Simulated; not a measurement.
**NbP2: altered inputs and their outcomes**

Aim, for NbP2: alter the input in ways that users do by mistake, and trace each outcome to its cause.

Program: an electronic-structure code. Level of theory: DFT PBEsol, scalar-relativistic, plane waves, PAW. These are calculated values, not measurements.

2 further runs of the same task are left out: 1 that didn't finish, 1 set aside as unsound or not needed. Runs told in other sessions of the task aren't counted.

**1. The system as given**

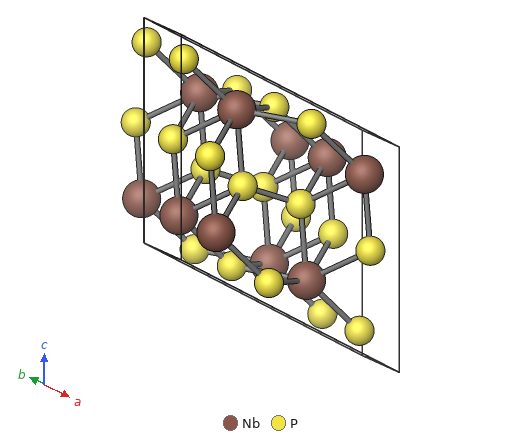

The starting structure, seen slightly off an axis (niobium brown, phosphorus yellow). 1×2×1 cells are drawn. The cell drawn here is the conventional one.

Coordinates:

```cif
data_structure
_symmetry_space_group_name_H-M 'C2/m'
_symmetry_Int_Tables_number 12
_cell_length_a 8.8880
_cell_length_b 3.3037
_cell_length_c 7.5777
_cell_angle_alpha 90.000
_cell_angle_beta 119.073
_cell_angle_gamma 90.000
_cell_volume 194.47
loop_
_atom_site_label
_atom_site_type_symbol
_atom_site_symmetry_multiplicity
_atom_site_Wyckoff_symbol
_atom_site_fract_x
_atom_site_fract_y
_atom_site_fract_z
_atom_site_occupancy
Nb1 Nb 4 i 0.34015 0.50000 0.79883 1
P1 P 4 i 0.09729 0.50000 0.90152 1
P2 P 4 i 0.13268 0.00000 0.52639 1
```

Source of the structure: the Materials Project (structure only). It is taken as it stands there.

**2. The base run, which the others are set against**

The input, input.yaml:

```yaml
crystal:
  lattice:
    - [4.4440017392, -1.6518649596, 0.0]
    - [4.4440017392, 1.6518649596, 0.0]
    - [-3.6822424675, 0.0, 6.6228937678]
  atoms:
    - { symbol: Nb, position: [0.84014981, 0.84014981, 0.79883344] }
    - { symbol: Nb, position: [0.15985019, 0.15985019, 0.20116656] }
    - { symbol: P, position: [0.59729157, 0.59729157, 0.90151873] }
    - { symbol: P, position: [0.40270843, 0.40270843, 0.09848127] }
    - { symbol: P, position: [0.13267672, 0.13267672, 0.52639047] }
    - { symbol: P, position: [0.86732328, 0.86732328, 0.47360953] }
basis:
  ecutwfc: 420
kpoints:
  mp_grid: { grid: [12, 12, 6] }
hamiltonian:
  xc: pbesol
scf:
  occupations: { method: gaussian, width: 0.1 }
output:
  forces: true
  stress: true
  eigenvalues: true
  populations: true
```

Its results, from an earlier run: -1992.6298 eV/atom at zero smearing, pressure -5.49 GPa, largest force 0.319 eV/Å, no gap on the mesh, in 6 SCF cycles and 36 s.

The trials below also drop the population analysis, and some take a cap on SCF cycles, a coarser mesh or a wider smearing so that they end quickly.

**3. Trial 1: an altered input**

The input, input.yaml:

```yaml
crystal:
  lattice:
    - [4.4440017392, -1.6518649596, 0.0]
    - [4.4440017392, 1.6518649596, 0.0]
    - [-3.6822424675, 0.0, 6.6228937678]
  atoms:
    - { symbol: Nb, position: [0.8522709518, 0.802098193, 0.7952411805] }
    - { symbol: Nb, position: [0.1175853697, 0.2197153698, 0.2029472435] }
    - { symbol: P, position: [0.6473938308, 0.6140762785, 0.8923719871] }
    - { symbol: P, position: [0.369164547, 0.4156514408, 0.1049494636] }
    - { symbol: P, position: [0.1563493128, 0.0962365896, 0.4994781923] }
    - { symbol: P, position: [0.8823316386, 0.8613751509, 0.4529990427] }
basis:
  ecutwfc: 420
kpoints:
  mp_grid: { grid: [6, 6, 4] }
hamiltonian:
  xc: pbesol
scf:
  occupations: { method: gaussian, width: 0.1 }
output:
  forces: true
  stress: true
  eigenvalues: true
relax:
  adjacent_minimum: "off"
  f_tol: 0.005
  max_steps: 1
  cell: { stress_tol: 0.05 }
```

Launch:

```console
$ dft run input.yaml --threads 1 --pin off --max-ram 2560MiB --backend cpu --events-out ev --progress --plain --runs-dir out
```

Standard output:

```text
Warning: RAYON_NUM_THREADS=1 ignored (pool sized by the plan → 1); use --threads N
Engine: dft, x86_64-unknown-linux-gnu
Pseudopotentials: kind: paw
Pseudopotential: Nb, paw, valence charge 13, recommended cutoff 420 eV (normal), Nb.paw
Pseudopotential: P, paw, valence charge 5, recommended cutoff 420 eV (normal), P.paw
Functional definition: PBEsol
  exchange = pbesol_x
  correlation = pbesol_c
Crystal: 6 atoms, lattice volume = 97.236 Å³
Basis set: ecut = 420 eV, 1899 PW (Γ), exchange–correlation on 64×64×108 points (8 copies of the dense FFT grid, shifted against one another)
Bands: 29, of which v1, the nominal top of the filled ones, is band 23 counted from 1 (22 counted from 0)
Symmetry: 1 space group operations
Space group: P1 (ITA 1), of the structure as read, at distance tolerance 4.6e-5 Å
k-points: 76 of 144 (time reversal used)
Non-local potential: Nb, projectors of the file, l = 0: 3, l = 1: 2, l = 2: 2, l = 3: 1
Non-local potential: P, projectors of the file, l = 0: 2, l = 1: 2, l = 2: 2
PAW form: soft (Blöchl's): semilocal exchange-correlation on the pseudo side does not see the compensation charge
PAW frozen core: Nb, regenerated for the run's functional, and the local potential with it (the file was generated under x = pbe(κ = 0.804, μ = 0.2195149727645171), c = pbe(β = 0.06672455060314922))
PAW frozen core: P, regenerated for the run's functional, and the local potential with it (the file was generated under x = pbe(κ = 0.804, μ = 0.2195149727645171), c = pbe(β = 0.06672455060314922))
PAW one-centre angular grid: Nb, 590 points (default); XC on 64 Gauss nodes
PAW one-centre angular grid: P, 110 points (default); XC on 64 Gauss nodes
Initial density: superposition of atomic densities (neutral atoms: chi_scale 0, normalization atom), corrected by the library's trained network
Initial wavefunctions: pseudopotential atomic-orbital guess
Functional: x = pbesol(κ = 0.804, μ = 0.12345679012345678), c = pbesol(β = 0.046)
SCF iter   1: F=—  HF=-11953.713760 eV  |F-HF|=—  |Δ(HF+E_count)|=         —  Δρ=8.46e-3  dr2=1.01e-1  ethr=1.77e-3  ⟨swp⟩=6.3  Hψ=10983  notcnv=0
preconditioner: auto → Kerker (q_TF=auto, 2.408 Å⁻¹)  [metal: Δε(μ)=0.017 eV  Ē_g=6.958 eV  σ=0.100 eV  W_gap=0.10  n_scr=20 (ndim 8)  ℏωp=20.6 eV  f_vac=0.000  D(μ)=1.66/eV (n_scr^D=6)]
SCF iter   2: F=—  HF=-11953.700908 eV  |F-HF|=—  |Δ(HF+E_count)|=   1.29e-2  Δρ=4.61e-3  dr2=3.03e-2  ethr=2.20e-4  ⟨swp⟩=1.1  Hψ=2818  notcnv=0
SCF iter   3: F=—  HF=-11953.695530 eV  |F-HF|=—  |Δ(HF+E_count)|=   5.38e-3  Δρ=5.50e-4  dr2=5.09e-4  ethr=6.58e-5  ⟨swp⟩=2.0  Hψ=2857  notcnv=0
SCF iter   4: F=—  HF=-11953.695444 eV  |F-HF|=—  |Δ(HF+E_count)|=   8.60e-5  Δρ=1.33e-4  dr2=1.72e-5  ethr=1.11e-6  ⟨swp⟩=2.0  Hψ=3074  notcnv=0
SCF iter   5: F=—  HF=-11953.695441 eV  |F-HF|=—  |Δ(HF+E_count)|=   2.87e-6  Δρ=2.51e-5  dr2=1.02e-6  ethr=3.73e-8  ⟨swp⟩=2.4  Hψ=3576  notcnv=0
SCF iter   6: F=—  HF=-11953.695442 eV  |F-HF|=—  |Δ(HF+E_count)|=   4.32e-7  Δρ=6.12e-6  dr2=6.68e-8  ethr=2.21e-9  ⟨swp⟩=2.6  Hψ=3259  notcnv=0
SCF iter   7: F=—  HF=-11953.695442 eV  |F-HF|=—  |Δ(HF+E_count)|=   7.60e-9  Δρ=1.43e-6  dr2=4.53e-9  ethr=1.45e-10  ⟨swp⟩=2.5  Hψ=3143  notcnv=0
SCF iter   8: F=—  HF=-11953.695442 eV  |F-HF|=—  |Δ(HF+E_count)|=  7.02e-10  Δρ=3.58e-7  dr2=2.66e-10  ethr=9.84e-12  ⟨swp⟩=2.4  Hψ=3030  notcnv=0
SCF iter   9: F=-11953.695442 eV  HF=-11953.695442 eV  |F-HF|=3.64e-12  |Δ(HF+E_count)|=  2.36e-11  Δρ=7.67e-8  dr2=9.45e-12  ethr=1.00e-12  ⟨swp⟩=9.2  Hψ=9153  notcnv=0
SCF 1 converged in 9 iterations: F = -11953.695442 eV  dr2 = 9.45e-12
relax step   1: F+E_penalty+E_count = -11953.69544176 eV  Δ(F+E_penalty+E_count) = +0.000e0 eV  max|allowed force component| = 6.059e0 eV/Å  Δτ_max = 0.0000 Å  P = +0.311 GPa  Ω = 97.236 Å³  (9 SCF iters, accepted)
Step failed. What follows is not a result of the run: it is the report of the last solve that finished, which converged after 9 SCF iterations.
Free energy (F): -11953.695442 eV
Harris-Foulkes:  -11953.695442 eV  (|F-HF|=3.64e-12)
Internal energy: -11953.686788 eV  (E = F + TS)
E sigma→0 (E₀):  -11953.691115 eV
Entropy (-TS):   -0.008654 eV (-1.442 meV/atom)
Fermi energy:    12.801544 eV
--- Per-component energies (eV) ---
  E_band       = -152.939987
  E_kinetic    = 1077.045722
  E_local      = -2119.262458  (includes V_loc(G=0)·N_el)
  E_nonlocal   = 377.274461
  E_hartree    = 716.216676
  E_xc         = -596.750799
  E_vxc        = -672.813043  (∫ρ·V_xc dr)
  E_paw        = -8251.745557  (= ΣΔE_a)
  E_vpaw       = -247.618104  (= ΣTr[D̂ρ^β])
  E_aug_tail   = 0.000024  (compensation charges beyond the density's cutoff)
  E_ewald      = -3157.026659
  E_core_change = 0.561802  (= ΣΔE_core)
  E_smearing   = -0.008654  (= −TS)
  E_closure    = -0.000000  (closes the sum)
  Σ components = -11953.695442   (vs F -11953.695442, Δ=0.00e0)
--- Forces (eV/Å), atoms counted from 1 ---
  atom   1  Nb     5.74812840     0.82634769    -1.59268157
  atom   2  Nb    -1.64153176    -2.29208085    -2.02952253
  atom   3  P     -6.05897812     0.45559845     1.47645598
  atom   4  P      2.35470152    -0.37096342    -0.92526162
  atom   5  P      0.81988833     0.23385159     2.02167481
  atom   6  P     -1.22220834     1.14724652     1.04933531
  max |Σ_I F_I| component: 3.72e-7 eV/Å
--- Stress (GPa, compression-positive) ---
       14.010456       1.798089      -3.195909
        1.798089      -7.323774       0.976336
       -3.195909       0.976336      -5.754845
  P = ⅓ Tr σ = 0.3106 GPa (3.106 kbar)
--- Band table (eV; the first three rows and the last of 76) ---
  k-point 0: bands = ["-42.0320", "-41.9013", "-18.3985", "-18.2394", "-18.1672", "-17.9833", "-17.9807", "-17.9197", "-1.0748", "0.8761", "3.0533", "5.1614", "6.5159", "7.7261", "8.0176", "9.7208", "10.2697", "10.4885", "10.9352", "10.9957", "11.7468", "11.8330", "12.3809", "13.0843", "13.8421", "14.1107", "15.3257", "16.1317", "16.7518"]
  k-point 1: bands = ["-42.0319", "-41.9014", "-18.3980", "-18.2320", "-18.1705", "-17.9849", "-17.9831", "-17.9208", "-0.9092", "0.4868", "3.3275", "5.1512", "6.5960", "7.7041", "8.2538", "9.5831", "10.0797", "10.2608", "10.7346", "11.1351", "11.6864", "11.9587", "12.2857", "13.1706", "13.9131", "14.3821", "15.3409", "16.0807", "16.3422"]
  k-point 2: bands = ["-42.0319", "-41.9014", "-18.3976", "-18.2231", "-18.1750", "-17.9885", "-17.9837", "-17.9217", "-0.6286", "0.0300", "3.5447", "5.1406", "6.7903", "7.6843", "8.3014", "9.3899", "10.0427", "10.2175", "10.4798", "11.1786", "11.8762", "11.9852", "12.1921", "12.7831", "14.3059", "15.0415", "15.2704", "15.6002", "15.8472"]
  k-point 75: bands = ["-42.0316", "-41.9012", "-18.4121", "-18.2364", "-18.1837", "-17.9848", "-17.9826", "-17.9208", "0.0929", "1.2301", "1.7986", "3.2922", "7.0527", "7.6038", "9.4288", "9.7351", "10.4761", "10.6196", "11.1421", "11.3105", "12.1367", "12.4983", "12.6814", "13.2183", "13.5500", "14.7177", "14.9400", "15.0312", "15.4449"]
End of that report.
Error: variable-cell relaxation did not converge after 1 steps: max|allowed force component| = 6.06e0 eV/Å (threshold 5.0e-3), largest principal stress residual = 1.46e1 GPa on the free part of the cell (threshold 5.0e-2). Raise `relax.max_steps` over both its present limit and 1, loosen the thresholds, or start from a cell closer to the target (`relax.cell.p_target` or `relax.cell.sigma_target`). Where this run's directory can be resumed (`checkpoint.write`), a resume goes on for up to `relax.max_steps` more
```

Wall time 22 s (1 thread of Intel Xeon at 2.70GHz, shared host); peak memory 0.48 GiB.

**Diagnosis.** The run ended without meeting its threshold. The fault is a relaxation cut at too few steps. Forces or stress still stood over their tolerances at the last step allowed. The cure is more steps.

[end of part 1 of 3]
